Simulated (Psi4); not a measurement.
# SF4 (sulfur tetrafluoride) at revPBE/6-311+G(d,p)

Aim: the energy change on altering one bond length of SF4 (sulfur tetrafluoride) at revPBE/6-311+G**, from 2 runs. 

Program for the calculation: Psi4 1.11.

4 further runs of the same task are left out: 3 that didn't finish, 1 set aside as unsound or not needed.

**Experimental background.**

From NIST CCCBDB, for the gas: dipole moment 0.63 D.

The runs below are set against these values where they give the same quantity.

**1. The molecule**

SF4: 5 atoms, total charge 0, spin state singlet. As SMILES, `FS(F)(F)F`. The coordinates come from a PBE0-D4/def2-TZVP relaxation.

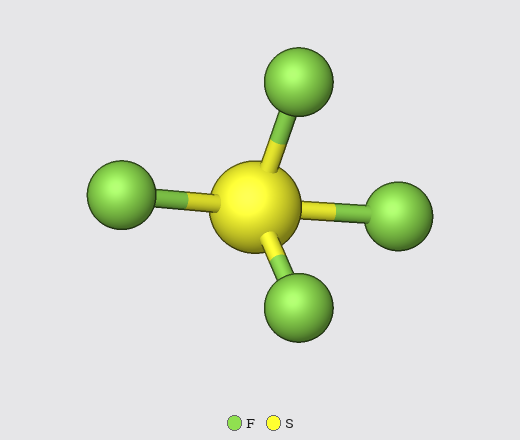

Viewed from a chosen angle; fluorine green, sulfur yellow.

**2. The energy at revPBE/6-311+G(d,p)**

The input, job.inp:

```
memory 1600 mb

molecule {
  0 1
  F     -0.561200    -0.228000     1.172800
  S      0.064000    -0.357400    -0.243000
  F      1.536700    -0.462000     0.491400
  F     -1.440100    -0.077300    -0.858200
  F      0.400600     1.124600    -0.563100
  symmetry c1
  no_reorient
  no_com
}

set basis 6-311+G**
set puream true
set e_convergence 1e-09
set d_convergence 1e-08
set scf_type pk
set dft_radial_points 99
set dft_spherical_points 590

energy("revpbe")
print_variables()
```

On the command line:

```bash
$ psi4 -i job.inp -o job.out -n 1
```

job.out:

```text
[...]
  Running in c1 symmetry.
[...]
  Nuclear repulsion =  298.719038940446751
[...]
  Multiplicity = 1
[...]
  Nalpha       = 26
  Nbeta        = 26
[...]
    Number of basis functions: 118
[...]
   @RKS iter   1:  -797.21902237100244    3.19611e-01   6.87559e-03 DIIS/ADIIS
[...]
   @RKS iter  13:  -797.40184445617456   -4.54747e-13   2.83193e-10 DIIS
[...]
    Orbital Energies [Eh]
    ---------------------
    Doubly Occupied:
       1A    -88.343151     2A    -24.355594     3A    -24.355588
       4A    -24.285890     5A    -24.285867     6A     -7.942311
       7A     -5.959200     8A     -5.957856     9A     -5.949849
      10A     -1.271828    11A     -1.201375    12A     -1.131596
      13A     -1.114119    14A     -0.739986    15A     -0.590278
      16A     -0.566430    17A     -0.551991    18A     -0.476166
      19A     -0.465243    20A     -0.443778    21A     -0.440567
      22A     -0.395241    23A     -0.384513    24A     -0.370505
      25A     -0.363471    26A     -0.312010
[...]
  @RKS Final Energy:  -797.40184445617456
   => Energetics <=
    Nuclear Repulsion Energy =            298.7190389404467510
    One-Electron Energy =               -1699.4861336115177437
    Two-Electron Energy =                 670.7861858757412392
    DFT Exchange-Correlation Energy =     -67.4209356608448758
    Empirical Dispersion Energy =           0.0000000000000000
    VV10 Nonlocal Energy =                  0.0000000000000000
    Total Energy =                       -797.4018444561745582
[...]
 Multipole Moments:
 ------------------------------------------------------------------------------------
     Multipole            Electronic (a.u.)      Nuclear  (a.u.)        Total (a.u.)
 ------------------------------------------------------------------------------------
 L = 1.  Multiply by 2.5417464519 to convert [e a0] to [Debye]
 Dipole X            :         -0.8020826            0.8465973            0.0445147
 Dipole Y            :          4.4814176           -4.7294176           -0.2479999
 Dipole Z            :          3.0476065           -3.2161249           -0.1685183
 Magnitude           :                                                    0.3031237
[...]
```

Run time: 81 s. Hardware: 1 thread of AMD EPYC, shared host; peak memory 0.68 GiB.

**3. The distorted shape: energy and gradient at revPBE/6-311+G(d,p)**

The input, calc.inp:

```
memory 1600 mb

molecule {
  F     -0.611700    -0.450345     1.220825
  S      0.013500    -0.579745    -0.194975
  F      1.486200    -0.684345     0.539425
  F     -1.490600    -0.299645    -0.810175
  F      0.400600     1.124600    -0.563100
  units angstrom
  symmetry c1
}

set globals {
  basis                6-311+G**
  puream               true
  e_convergence        1e-09
  d_convergence        1e-08
  scf_type             pk
  dft_radial_points    99
  dft_spherical_points 590
}

gradient("revpbe")
```

On the command line:

```bash
$ psi4 -n 1 calc.inp calc.out
```

calc.out:

```text
[...]
  Running in c1 symmetry.
[...]
  Nuclear repulsion =  288.410427232723691
[...]
  Multiplicity = 1
[...]
  Nalpha       = 26
  Nbeta        = 26
[...]
    Number of basis functions: 118
[...]
   @RKS iter   1:  -797.19585249665226    1.13107e-01   7.05081e-03 ADIIS/DIIS
[...]
   @RKS iter  13:  -797.40064370789980   -4.32010e-12   2.98312e-09 DIIS
[...]
    Orbital Energies [Eh]
    ---------------------
    Doubly Occupied:
       1A    -88.351299     2A    -24.370492     3A    -24.308188
       4A    -24.302363     5A    -24.302340     6A     -7.948766
       7A     -5.965056     8A     -5.964945     9A     -5.957435
      10A     -1.257940    11A     -1.147000    12A     -1.142843
      13A     -1.101393    14A     -0.746956    15A     -0.573057
      16A     -0.566707    17A     -0.540031    18A     -0.471125
      19A     -0.451808    20A     -0.426542    21A     -0.415664
      22A     -0.395173    23A     -0.382425    24A     -0.379676
      25A     -0.360008    26A     -0.325861
[...]
  @RKS Final Energy:  -797.40064370789980
   => Energetics <=
    Nuclear Repulsion Energy =            288.4104272327236913
    One-Electron Energy =               -1679.1316800788604269
    Two-Electron Energy =                 660.6367658487961307
    DFT Exchange-Correlation Energy =     -67.3161567105591132
    Empirical Dispersion Energy =           0.0000000000000000
    VV10 Nonlocal Energy =                  0.0000000000000000
    Total Energy =                       -797.4006437078998033
[...]
 Multipole Moments:
 ------------------------------------------------------------------------------------
     Multipole            Electronic (a.u.)      Nuclear  (a.u.)        Total (a.u.)
 ------------------------------------------------------------------------------------
 L = 1.  Multiply by 2.5417464519 to convert [e a0] to [Debye]
 Dipole X            :         -0.1435456            0.0765382           -0.0670074
 Dipole Y            :         -0.0828891           -0.5706271           -0.6535162
 Dipole Z            :          0.2932663           -0.3313934           -0.0381271
 Magnitude           :                                                    0.6580479
[...]
  -Total Gradient:
     Atom            X                  Y                   Z
    ------   -----------------  -----------------  -----------------
       1        0.018983989285    -0.003263968389    -0.042814536470
       2       -0.024222942719    -0.025275502689     0.046273427446
       3       -0.030725564031     0.000431648547    -0.011307482586
       4        0.028021515453    -0.007154438223     0.015331427152
       5        0.007941660210     0.035210207754    -0.007494579863
[...]
```

Run time: 98 s. Hardware: 1 thread of AMD EPYC, shared host; peak memory 0.68 GiB.

**4. Outcome**

Level: revPBE/6-311+G**.

| quantity | value |
| --- | --- |
| first shape: total energy | -797.40184 Eh |
| first shape: dipole moment | 0.77 D |
| first shape: HOMO energy | -8.49 eV |
| first shape: LUMO energy | -3.29 eV |
| first shape: HOMO–LUMO gap | 5.20 eV |
| distorted shape: total energy | -797.40064 Eh |
| distorted shape: dipole moment | 1.67 D |
| distorted shape: HOMO energy | -8.87 eV |
| distorted shape: LUMO energy | -4.63 eV |
| distorted shape: HOMO–LUMO gap | 4.24 eV |
| distorted shape: largest force on an atom | 2.984 eV/Å |
| energy change with the S2–F5 bond stretched from 1.553 to 1.786 Å | 0.033 eV |

With the S2–F5 bond stretched from 1.553 to 1.786 Å the energy rises by 0.03 eV (0.8 kcal/mol). The first shape isn't relaxed at this level, so the change isn't measured from a minimum. Experiment gives 0.63 D for the dipole moment (NIST CCCBDB), so the computed value is 0.14 D (22 %) too high.
